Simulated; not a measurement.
# Lattice dynamics of La2O3 (P-3m1)

Aim: the vibrations of La2O3 (P-3m1), their spectra, and whether the structure is stable.

Method: DFT PBE, scalar-relativistic, plane waves, PAW; PAW set soft_1.

**1. Starting point**

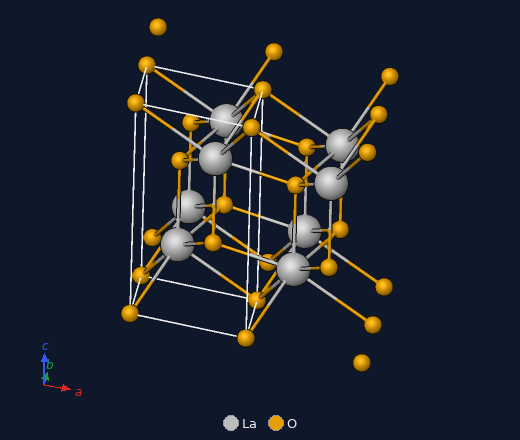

The starting structure, seen slightly off an axis (lanthanum light grey, oxygen orange). 2×2×1 cells are drawn. Bonds to atoms that aren't drawn are left out. Some periodic images of atoms are drawn too.

**2. Relaxation**

Harmonic phonons are second derivatives at a point where the forces vanish, and they are wanted at zero stress, so atoms and cell are relaxed first.

input.yaml

```yaml
crystal:
  lattice:
    - [3.930777878, 0.0, 0.0]
    - [-1.965388939, 3.404153499, 0.0]
    - [0.0, 0.0, 6.11195352]
  atoms:
    - { symbol: La, position: [0.66666667, 0.33333333, 0.75376432] }
    - { symbol: La, position: [0.33333333, 0.66666667, 0.24623568] }
    - { symbol: O, position: [0.66666667, 0.33333333, 0.35410935] }
    - { symbol: O, position: [0.33333333, 0.66666667, 0.64589065] }
    - { symbol: O, position: [0.0, 0.0, 0.0] }
kpoints:
  mp_grid: { grid: [6, 6, 4] }
hamiltonian:
  xc: pbe
  pseudopotentials: { kind: paw, paw: { folder: soft_1 } }
scf:
  occupations: { method: gaussian, width: 0.02 }
output:
  forces: true
  stress: true
  eigenvalues: true
  write_density: true
  write_potential: true
  elf: true
  volumetric_format: npy
relax:
  adjacent_minimum: "off"
  f_tol: 0.005
  max_steps: 80
  cell: { stress_tol: 0.05 }
```

Started as:

```
$ dft run input.yaml --threads 4 --pin off --max-ram 15360MiB --backend cpu --events-out ev --progress --plain --runs-dir out
```

Numbers of over 12 decimals in the logs are rounded to 6 here.

The program printed:

```text
Engine: dft, aarch64-unknown-linux-gnu
Pseudopotentials: kind: paw
Pseudopotential: La, paw, valence charge 11, recommended cutoff 420 eV (normal), soft_1/La.paw
Pseudopotential: O, paw, valence charge 6, recommended cutoff 420 eV (normal), soft_1/O.paw
Functional definition: PBE
  parameter kappa = 0.804
  parameter beta = 0.066725
  exchange = pbe_x(kappa = kappa, mu = beta*pi^2/3)
  correlation = pbe_c(beta = beta)
Crystal: 5 atoms, lattice volume = 81.784 Å³
Basis set: ecut = 420 eV, 1641 PW (Γ), exchange–correlation on 54×54×90 points (8 copies of the dense FFT grid, shifted against one another)
Bands: 25, of which v1, the nominal top of the filled ones, is band 20 counted from 1 (19 counted from 0)
Symmetry: 12 space group operations
Space group: P-3m1 (ITA 164), of the structure as read, at distance tolerance 4.3e-5 Å
k-points: 24 of 144
Non-local potential: La, projectors of the file, l = 0: 3, l = 1: 2, l = 2: 2, l = 3: 3
Non-local potential: O, projectors of the file, l = 0: 2, l = 1: 2, l = 2: 1
PAW form: soft (Blöchl's): semilocal exchange-correlation on the pseudo side does not see the compensation charge
PAW one-centre angular grid: La, 590 points (default); XC on 64 Gauss nodes
PAW one-centre angular grid: O, 110 points (default); XC on 64 Gauss nodes
Initial density: superposition of atomic densities (chi_scale 0.1, normalization cell, long waves kept (reshape's long-wave potential 0.03 eV rms))
Initial wavefunctions: pseudopotential atomic-orbital guess
Functional: x = pbe(κ = 0.804, μ = 0.219515), c = pbe(β = 0.066725)
SCF iter   1: F=—  HF=-14212.845437 eV  |F-HF|=—  |Δ(HF+E_count)|=         —  Δρ=6.10e-2  dr2=2.88e0  ethr=3.10e-3  ⟨swp⟩=5.2  Hψ=2735  notcnv=0
preconditioner: auto → Resta (q_TF=auto, 2.422 Å⁻¹)  ε∞=5.5  [insulator: Δε(μ)=2.935 eV  Ē_g=11.660 eV  σ=0.020 eV  W_gap=1.00  n_scr=22 (ndim 8)  ℏωp=24.6 eV  f_vac=0.000  D(μ)=0.00/eV (n_scr^D=0)  ε∞_Penn≈5.5]
SCF iter   2: F=—  HF=-14212.537752 eV  |F-HF|=—  |Δ(HF+E_count)|=   3.08e-1  Δρ=3.03e-2  dr2=9.50e-1  ethr=3.10e-3  ⟨swp⟩=5.4  Hψ=1556  notcnv=0  defer=25
SCF iter   3: F=—  HF=-14212.464236 eV  |F-HF|=—  |Δ(HF+E_count)|=   7.35e-2  Δρ=1.62e-2  dr2=2.69e-1  ethr=2.38e-3  ⟨swp⟩=2.4  Hψ=986  notcnv=0  defer=24
SCF iter   4: F=—  HF=-14212.480965 eV  |F-HF|=—  |Δ(HF+E_count)|=   1.67e-2  Δρ=6.28e-3  dr2=4.32e-2  ethr=6.72e-4  ⟨swp⟩=4.6  Hψ=1312  notcnv=0  defer=24
SCF iter   5: F=—  HF=-14212.486328 eV  |F-HF|=—  |Δ(HF+E_count)|=   5.36e-3  Δρ=3.53e-3  dr2=1.09e-2  ethr=1.08e-4  ⟨swp⟩=6.0  Hψ=1394  notcnv=0  defer=25
SCF iter   6: F=—  HF=-14212.486929 eV  |F-HF|=—  |Δ(HF+E_count)|=   6.01e-4  Δρ=9.86e-4  dr2=8.95e-4  ethr=2.73e-5  ⟨swp⟩=3.1  Hψ=968  notcnv=0  defer=25
SCF iter   7: F=—  HF=-14212.488462 eV  |F-HF|=—  |Δ(HF+E_count)|=   1.53e-3  Δρ=2.15e-4  dr2=4.82e-5  ethr=2.24e-6  ⟨swp⟩=3.2  Hψ=1176  notcnv=0  defer=24
SCF iter   8: F=—  HF=-14212.488527 eV  |F-HF|=—  |Δ(HF+E_count)|=   6.57e-5  Δρ=5.65e-5  dr2=3.46e-6  ethr=1.20e-7  ⟨swp⟩=2.2  Hψ=1100  notcnv=0  defer=24
SCF iter   9: F=—  HF=-14212.488531 eV  |F-HF|=—  |Δ(HF+E_count)|=   3.14e-6  Δρ=1.66e-5  dr2=2.50e-7  ethr=8.65e-9  ⟨swp⟩=2.2  Hψ=1015  notcnv=0  defer=24
SCF iter  10: F=-14212.488531 eV  HF=-14212.488531 eV  |F-HF|=4.52e-9  |Δ(HF+E_count)|=   8.13e-8  Δρ=2.87e-6  dr2=9.11e-9  ethr=2.50e-10  ⟨swp⟩=20.2  Hψ=5634  notcnv=0
SCF 1 converged in 10 iterations: F = -14212.488531 eV  dr2 = 9.11e-9
  greatest PAW one-centre occupation: 0.971 electrons in one spin orbital (limit 2), on the La atom at site 1 (counted from 0), in its partial waves of l = 0
relax step   1: F+E_penalty+E_count = -14212.48853063 eV  Δ(F+E_penalty+E_count) = +0.000e0 eV  max|allowed force component| = 1.719e-2 eV/Å  Δτ_max = 0.0000 Å  P = +1.910 GPa  Ω = 81.784 Å³  (10 SCF iters, dr2 threshold 1.00e-7 eV, accepted)
Crystal: 5 atoms, lattice volume = 85.621 Å³
Basis set: ecut = 420 eV, 1701 PW (Γ), exchange–correlation on 54×54×90 points (8 copies of the dense FFT grid, shifted against one another)
Initial density: handed on by an earlier stage of this run
Initial wavefunctions: those handed on with the density
iter 1 solved again at ethr=9.67e-5 eV; its pass at ethr=3.10e-3 eV (dr2=3.87e-2 eV) is discarded
SCF iter   1: F=—  HF=-14212.467266 eV  |F-HF|=—  |Δ(HF+E_count)|=         —  Δρ=4.85e-3  dr2=3.92e-2  ethr=9.67e-5  ⟨swp⟩=2.2  Hψ=5214  notcnv=0
preconditioner: auto → Resta (q_TF=auto, 2.403 Å⁻¹)  ε∞=4.8  [insulator: Δε(μ)=3.609 eV  Ē_g=12.382 eV  σ=0.020 eV  W_gap=1.00  n_scr=22 (ndim 8)  ℏωp=24.1 eV  f_vac=0.026  D(μ)=0.00/eV (n_scr^D=0)  ε∞_Penn≈4.8]
SCF iter   2: F=—  HF=-14212.460769 eV  |F-HF|=—  |Δ(HF+E_count)|=   6.50e-3  Δρ=2.58e-3  dr2=8.45e-3  ethr=9.67e-5  ⟨swp⟩=5.1  Hψ=1333  notcnv=0
SCF iter   3: F=—  HF=-14212.459669 eV  |F-HF|=—  |Δ(HF+E_count)|=   1.10e-3  Δρ=1.97e-3  dr2=4.03e-3  ethr=2.11e-5  ⟨swp⟩=4.0  Hψ=1287  notcnv=0
SCF iter   4: F=—  HF=-14212.459079 eV  |F-HF|=—  |Δ(HF+E_count)|=   5.90e-4  Δρ=3.98e-4  dr2=1.56e-4  ethr=1.01e-5  ⟨swp⟩=3.9  Hψ=1129  notcnv=0  defer=1
SCF iter   5: F=—  HF=-14212.459080 eV  |F-HF|=—  |Δ(HF+E_count)|=   9.30e-7  Δρ=3.40e-4  dr2=9.72e-5  ethr=3.90e-7  ⟨swp⟩=2.3  Hψ=1065  notcnv=0  defer=1
SCF iter   6: F=—  HF=-14212.459071 eV  |F-HF|=—  |Δ(HF+E_count)|=   9.28e-6  Δρ=8.17e-5  dr2=5.68e-6  ethr=2.43e-7  ⟨swp⟩=2.0  Hψ=836  notcnv=0  defer=1
SCF iter   7: F=-14212.459079 eV  HF=-14212.459079 eV  |F-HF|=7.32e-7  |Δ(HF+E_count)|=   8.23e-6  Δρ=1.77e-5  dr2=3.77e-7  ethr=1.25e-9  ⟨swp⟩=13.2  Hψ=5973  notcnv=0
SCF 2 converged in 7 iterations: F = -14212.459079 eV  dr2 = 3.77e-7
relax step   2: F+E_penalty+E_count = -14212.45907949 eV  Δ(F+E_penalty+E_count) = +2.945e-2 eV  max|allowed force component| = 3.693e-1 eV/Å  Δτ_max = 0.0376 Å  P = -2.672 GPa  Ω = 85.621 Å³  energy of the carried Pulay correction = -5.995e-3 eV  (7 SCF iters, dr2 threshold 5.00e-7 eV, rejected (line search))
Crystal: 5 atoms, lattice volume = 83.174 Å³
iter 1 solved again at ethr=4.99e-5 eV; its pass at ethr=3.10e-3 eV (dr2=2.00e-2 eV) is discarded
SCF iter   1: F=—  HF=-14212.499026 eV  |F-HF|=—  |Δ(HF+E_count)|=         —  Δρ=3.59e-3  dr2=2.06e-2  ethr=4.99e-5  ⟨swp⟩=2.5  Hψ=4943  notcnv=0
preconditioner: auto → Resta (q_TF=auto, 2.415 Å⁻¹)  ε∞=4.9  [insulator: Δε(μ)=3.836 eV  Ē_g=12.429 eV  σ=0.020 eV  W_gap=1.00  n_scr=22 (ndim 8)  ℏωp=24.4 eV  f_vac=0.021  D(μ)=0.00/eV (n_scr^D=0)  ε∞_Penn≈4.9]
SCF iter   2: F=—  HF=-14212.495410 eV  |F-HF|=—  |Δ(HF+E_count)|=   3.62e-3  Δρ=1.87e-3  dr2=4.06e-3  ethr=4.99e-5  ⟨swp⟩=4.5  Hψ=1173  notcnv=0
SCF iter   3: F=—  HF=-14212.494728 eV  |F-HF|=—  |Δ(HF+E_count)|=   6.82e-4  Δρ=1.25e-3  dr2=1.62e-3  ethr=1.01e-5  ⟨swp⟩=3.2  Hψ=1184  notcnv=0
SCF iter   4: F=—  HF=-14212.494471 eV  |F-HF|=—  |Δ(HF+E_count)|=   2.57e-4  Δρ=2.60e-4  dr2=5.94e-5  ethr=4.04e-6  ⟨swp⟩=2.7  Hψ=948  notcnv=0
SCF iter   5: F=—  HF=-14212.494472 eV  |F-HF|=—  |Δ(HF+E_count)|=   1.00e-6  Δρ=2.31e-4  dr2=4.29e-5  ethr=1.48e-7  ⟨swp⟩=2.0  Hψ=1072  notcnv=0
SCF iter   6: F=—  HF=-14212.494468 eV  |F-HF|=—  |Δ(HF+E_count)|=   4.07e-6  Δρ=4.80e-5  dr2=2.10e-6  ethr=1.07e-7  ⟨swp⟩=2.0  Hψ=815  notcnv=0
SCF iter   7: F=—  HF=-14212.494470 eV  |F-HF|=—  |Δ(HF+E_count)|=   2.41e-6  Δρ=9.72e-6  dr2=1.04e-7  ethr=5.24e-9  ⟨swp⟩=2.2  Hψ=1015  notcnv=0
SCF iter   8: F=—  HF=-14212.494471 eV  |F-HF|=—  |Δ(HF+E_count)|=   2.49e-7  Δρ=3.02e-6  dr2=6.91e-9  ethr=2.60e-10  ⟨swp⟩=2.0  Hψ=998  notcnv=0
SCF iter   9: F=—  HF=-14212.494471 eV  |F-HF|=—  |Δ(HF+E_count)|=   2.55e-8  Δρ=4.87e-7  dr2=1.84e-10  ethr=1.73e-11  ⟨swp⟩=2.0  Hψ=1027  notcnv=0
SCF iter  10: F=-14212.494471 eV  HF=-14212.494471 eV  |F-HF|=9.09e-12  |Δ(HF+E_count)|=  5.31e-10  Δρ=7.83e-8  dr2=4.70e-12  ethr=1.00e-12  ⟨swp⟩=9.2  Hψ=3813  notcnv=0
SCF 3 converged in 10 iterations: F = -14212.494471 eV  dr2 = 4.70e-12
relax step   3: F+E_penalty+E_count = -14212.49447057 eV  Δ(F+E_penalty+E_count) = -5.940e-3 eV  max|allowed force component| = 3.246e-2 eV/Å  Δτ_max = 0.0087 Å  P = -0.021 GPa  Ω = 83.174 Å³  energy of the carried Pulay correction = -2.204e-3 eV  (10 SCF iters, accepted)
[...]
relax step   4: F+E_penalty+E_count = -14212.49459915 eV  Δ(F+E_penalty+E_count) = -1.286e-4 eV  max|allowed force component| = 2.032e-2 eV/Å  Δτ_max = 0.0010 Å  P = -0.006 GPa  Ω = 83.152 Å³  energy of the carried Pulay correction = -2.169e-3 eV  (4 SCF iters, dr2 threshold 7.37e-8 eV, accepted)
[...]
relax step   5: F+E_penalty+E_count = -14212.49473322 eV  Δ(F+E_penalty+E_count) = -1.341e-4 eV  max|allowed force component| = 5.247e-3 eV/Å  Δτ_max = 0.0027 Å  P = +0.023 GPa  Ω = 83.155 Å³  energy of the carried Pulay correction = -2.174e-3 eV  (5 SCF iters, dr2 threshold 5.44e-8 eV, accepted)
[...]
relax step   6: F+E_penalty+E_count = -14212.49472653 eV  Δ(F+E_penalty+E_count) = +6.688e-6 eV  max|allowed force component| = 2.257e-4 eV/Å  Δτ_max = 0.0002 Å  P = -0.002 GPa  Ω = 83.162 Å³  energy of the carried Pulay correction = -2.185e-3 eV  (6 SCF iters, dr2 threshold 1.72e-9 eV, accepted)
[...]
relax step   7: F+E_penalty+E_count = -14212.49723316 eV  Δ(F+E_penalty+E_count) = -2.507e-3 eV  max|allowed force component| = 1.976e-4 eV/Å  Δτ_max = 0.0000 Å  P = +0.057 GPa  Ω = 83.162 Å³  stress off target by 9.05e-2 GPa  SCF on the basis re-selected at this cell (its energy is not comparable with the rows above)  (7 SCF iters)
[...]
relax step   8: F+E_penalty+E_count = -14212.49717078 eV  Δ(F+E_penalty+E_count) = +6.239e-5 eV  max|allowed force component| = 1.058e-3 eV/Å  Δτ_max = 0.0003 Å  P = +0.004 GPa  Ω = 83.210 Å³  energy of the carried Pulay correction = -7.845e-5 eV  (5 SCF iters, dr2 threshold 2.05e-8 eV, accepted)
iter 1 solved again at ethr=2.96e-8 eV; its pass at ethr=3.10e-3 eV (dr2=1.19e-5 eV) is discarded
SCF iter   1: F=—  HF=-14212.497267 eV  |F-HF|=—  |Δ(HF+E_count)|=         —  Δρ=6.42e-6  dr2=1.63e-8  ethr=2.96e-8  ⟨swp⟩=4.8  Hψ=4937  notcnv=0
SCF iter   2: F=—  HF=-14212.497250 eV  |F-HF|=—  |Δ(HF+E_count)|=   1.75e-5  Δρ=3.50e-6  dr2=3.31e-9  ethr=4.07e-11  ⟨swp⟩=3.0  Hψ=1508  notcnv=0
SCF iter   3: F=—  HF=-14212.497250 eV  |F-HF|=—  |Δ(HF+E_count)|=   3.95e-9  Δρ=1.85e-6  dr2=1.40e-9  ethr=8.28e-12  ⟨swp⟩=2.5  Hψ=866  notcnv=0
SCF iter   4: F=—  HF=-14212.497250 eV  |F-HF|=—  |Δ(HF+E_count)|=   2.22e-9  Δρ=9.82e-7  dr2=7.50e-10  ethr=3.50e-12  ⟨swp⟩=2.0  Hψ=991  notcnv=0
SCF iter   5: F=—  HF=-14212.497250 eV  |F-HF|=—  |Δ(HF+E_count)|=    0.00e0  Δρ=3.93e-7  dr2=8.03e-11  ethr=1.88e-12  ⟨swp⟩=2.0  Hψ=983  notcnv=0
SCF iter   6: F=—  HF=-14212.497250 eV  |F-HF|=—  |Δ(HF+E_count)|=  1.11e-10  Δρ=2.57e-7  dr2=5.39e-11  ethr=1.00e-12  ⟨swp⟩=8.4  Hψ=3390  notcnv=0
SCF iter   7: F=-14212.497250 eV  HF=-14212.497250 eV  |F-HF|=5.46e-12  |Δ(HF+E_count)|=  7.28e-12  Δρ=2.72e-8  dr2=3.11e-13  ethr=1.00e-12  ⟨swp⟩=6.0  Hψ=3013  notcnv=0
SCF 9 converged in 7 iterations: F = -14212.497250 eV  dr2 = 3.11e-13
relax step   9: F+E_penalty+E_count = -14212.49724977 eV  Δ(F+E_penalty+E_count) = -7.899e-5 eV  max|allowed force component| = 1.033e-3 eV/Å  Δτ_max = 0.0000 Å  P = +0.005 GPa  Ω = 83.210 Å³  stress off target by 1.04e-2 GPa  SCF on the basis re-selected at this cell (its energy is not comparable with the rows above)  (7 SCF iters)
basis re-selected at this cell: Δ(F+E_penalty+E_count) = -7.899e-5 eV, ΔP = +0.001 GPa vs the last step (what re-selecting the basis moved, of the pressure what is left beyond the Pulay correction that the steps carried, after the strain that the cell walked since its last selection, with what the two solves' SCF thresholds leave and, on support functions, any second-order correction that the steps lacked; it is no m [...]
SCF converged after 7 iterations
Free energy (F): -14212.497250 eV
Harris-Foulkes:  -14212.497250 eV  (|F-HF|=5.46e-12)
Internal energy: -14212.497250 eV  (E = F + TS)
E sigma→0 (E₀):  -14212.497250 eV
Fermi energy:    11.317721 eV
--- Per-component energies (eV) ---
  E_band       = -18.622578
  E_kinetic    = 879.877895
  E_local      = -1516.114593  (includes V_loc(G=0)·N_el)
  E_nonlocal   = 331.261125
  E_hartree    = 565.169672
  E_xc         = -503.917272
  E_vxc        = -568.402319  (∫ρ·V_xc dr)
  E_paw        = -11320.967165  (= ΣΔE_a)
  E_vpaw       = -275.586289  (= ΣTr[D̂ρ^β])
  E_aug_tail   = 0.002256  (compensation charges beyond the density's cutoff)
  E_ewald      = -2647.809167
  E_smearing   = -0.000000  (= −TS)
  E_closure    = 0.000000  (closes the sum)
  Σ components = -14212.497250   (vs F -14212.497250, Δ=0.00e0)
--- Forces (eV/Å), atoms counted from 1 ---
  atom   1  La    -0.00000000     0.00000000     0.00021348
  atom   2  La     0.00000000    -0.00000000    -0.00021348
  atom   3  O      0.00000000    -0.00000000     0.00103287
  atom   4  O      0.00000000     0.00000000    -0.00103287
  atom   5  O     -0.00000000    -0.00000000     0.00000000
  max |Σ_I F_I| component: 1.62e-17 eV/Å
--- Stress (GPa, compression-positive) ---
        0.002417       0.000000      -0.000000
        0.000000       0.002417       0.000000
       -0.000000       0.000000       0.010437
  P = ⅓ Tr σ = 0.0051 GPa (0.051 kbar)
--- Band table (eV; the first three rows and the last of 24) ---
  k-point 0: bands = [... 16 lower, 7.7870, 9.0558, 9.0558, 9.3093, 13.6308, 13.9905, 13.9905, 14.4481, ... 1 higher]
  k-point 1: bands = [... 16 lower, 8.1304, 9.0212, 9.0958, 9.0958, 13.7709, 14.0405, 14.0405, 14.4477, ... 1 higher]
  k-point 2: bands = [... 16 lower, 8.4269, 8.6499, 9.1413, 9.1413, 14.0001, 14.0852, 14.0852, 14.2292, ... 1 higher]
  k-point 23: bands = [... 16 lower, 8.8626, 9.1314, 9.1314, 9.1751, 13.6089, 14.1815, 14.2213, 14.2213, ... 1 higher]
--- Relaxed structure (7 steps of the walk, 6 accepted, 2 SCFs on fresh bases) ---
  F+E_penalty+E_count = -14212.49724977 eV   max|allowed force component| = 1.033e-3 eV/Å   (the final SCF, on the basis selected at the relaxed cell)
  cell:  # Å, volume = 83.2103 Å³
    - [3.940587, 0, 7.497009990136367e-18]
    - [-1.970293, 3.412648, -3.748504995068184e-18]
    - [1.1657076034497624e-17, 0, 6.187632]
  atoms:
    - { symbol: La, position: [0.666667, 0.333333, 0.752636] }
    - { symbol: La, position: [0.333333, 0.666667, 0.247364] }
    - { symbol: O, position: [0.666667, 0.333333, 0.354662] }
    - { symbol: O, position: [0.333333, 0.666667, 0.645338] }
    - { symbol: O, position: [0, 0, 0] }
```

Elapsed: 19 s, on 4 threads of Arm Neoverse N1, shared host; peak memory 0.42 GiB; 69 s of CPU time.

Relaxation path:

```tsv
step	energy less that of the first step (eV)	largest force component (eV/Å)	pressure (GPa)	volume (Å³)
1	0.0000	0.0172	1.91	81.78
2	0.0295	0.3693	-2.67	85.62
3	-0.0059	0.0325	-0.02	83.17
4	-0.0061	0.0203	-0.01	83.15
5	-0.0062	0.0052	0.02	83.16
6	-0.0062	0.0002	0.00	83.16
7*	-0.0087	0.0002	0.06	83.16
8	-0.0086	0.0011	0.00	83.21
9*	-0.0087	0.0010	0.01	83.21
```

Relaxation steps marked * repeat the geometry before them on a plane-wave basis chosen anew for their cell, so energy and pressure can jump there. Relaxation step 2 was tried and not accepted.

The run keeps the 12 symmetry operations that it works with, so distortions that break them were not tested.

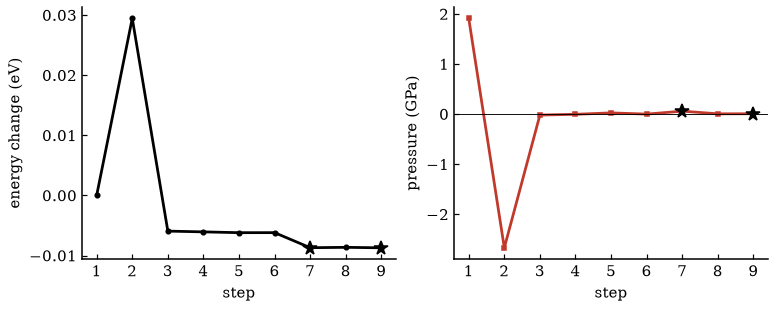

Energy and pressure along the relaxation. Stars mark steps on a basis chosen anew.

```tsv
conventional cell, symmetrised	before	after	change
a (Å)	3.931	3.941	+0.2 %
b (Å)	3.931	3.941	+0.2 %
c (Å)	6.112	6.188	+1.2 %
volume (Å³/atom)	16.36	16.64	+1.7 %
```

The relaxed structure:

```xyz
5
Lattice="3.9406 0.0000 0.0000 -1.9703 3.4126 0.0000 0.0000 0.0000 6.1876" Properties=species:S:1:pos:R:3 pbc="T T T"
La    1.9703    1.1375    4.6570
La    0.0000    2.2751    1.5306
O     1.9703    1.1375    2.1945
O     0.0000    2.2751    3.9931
O     0.0000    0.0000    0.0000
```

Numbers from this step:

```yaml
pressure: 0.005091 GPa
gap_on_the_k_mesh: 3.834 eV
volume_per_atom: 16.64 Å³
direct_gap_on_mesh: 3.965 eV
```

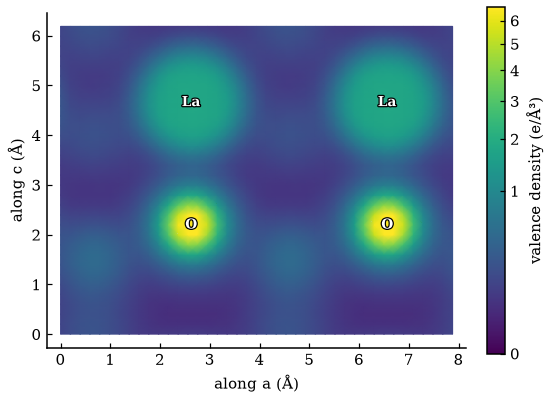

Valence density in the ac plane at fractional y = 0.333, with atoms of La and O within 0.2 Å of it. It is the smooth field of the valence electrons, not physical close to the nuclei. The colour scale is stretched toward low values.

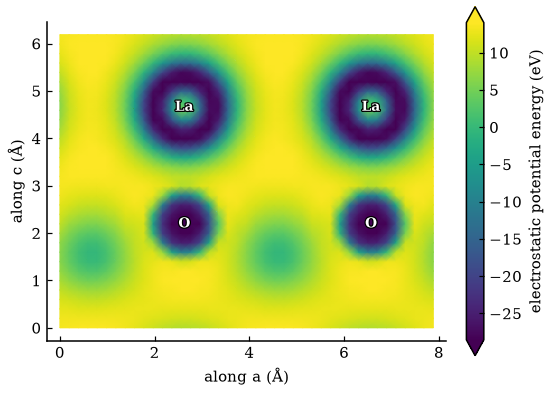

Electrostatic potential energy in the ac plane at fractional y = 0.333, with atoms of La and O within 0.2 Å of it. With pseudopotentials it is smooth inside the atoms' cores, unlike the true potential.

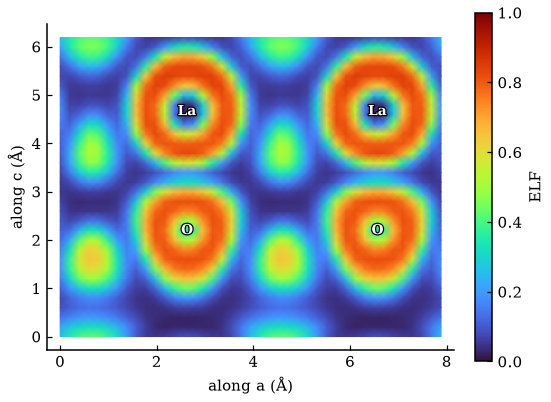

ELF in the ac plane at fractional y = 0.333, with atoms of La and O within 0.2 Å of it. It is the smooth field of the valence electrons, not physical close to the nuclei.

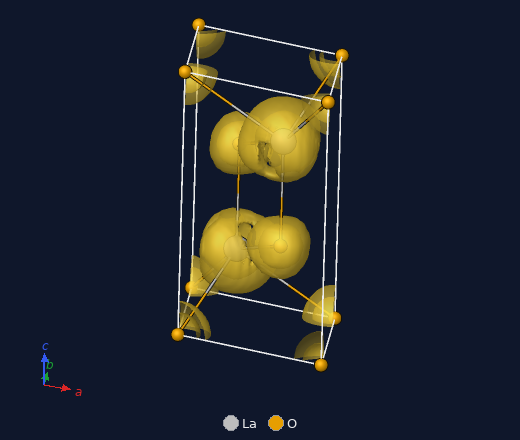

Surface of ELF = 0.8. Bonds to atoms that aren't drawn are left out.

In this step the volume went from 16.36 to 16.64 Å³/atom.

(Continued in part 2 of 2.)

[Logs are printed without paths, hosts, clocks, repeated set-up lines and the standing remarks that a program may print on its own settings, such as how far it seeks lower states.]

[Hosts, paths, dates, database ids (printed as entryN), source tags and the programs' standing remarks are cut or masked in the printed files.]
